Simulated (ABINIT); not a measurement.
# The band structure of MgTe

MgTe in the cubic space group Fm3̄m; a = 5.945 Å. These bands were taken from an LDA calculation by ABINIT (a plane-wave cutoff of 1061 eV). Dots are the computed points. Zero is the top of the valence band.

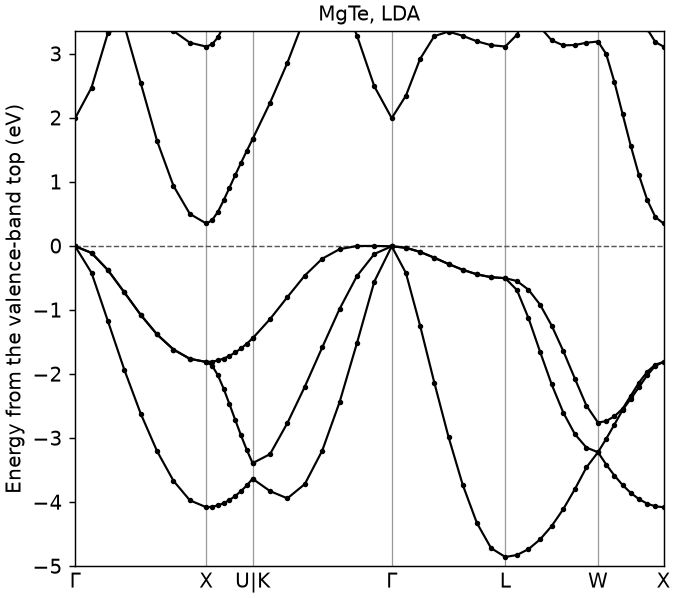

On the lines shown, the highest filled state is between Γ and K (about 13 % of the way from Γ), the lowest empty one at X. The gap between them is 0.35 eV and indirect; the smallest vertical gap is 2.00 eV, at Γ. The uppermost set of filled bands, three in number, spans 4.9 eV on these lines. The run leaves out spin–orbit coupling, which for Te splits and shifts bands noticeably. This is not the usual form of MgTe, which has the space group P6₃mc.

Wall times in the study that this comes from, which may hold more runs than are used here (ABINIT, LDA, MgTe, 2 atoms, cutoff 39 Ha), all on 8 MPI ranks of Arm Neoverse V1, shared host:

| run | k-mesh | wall time |
| --- | --- | --- |
| SCF | 6×6×6 | 8.8 s |
| bands | – | 12 s |

Each time is that of one step. Some steps read the files of earlier runs, which need not all be listed here.
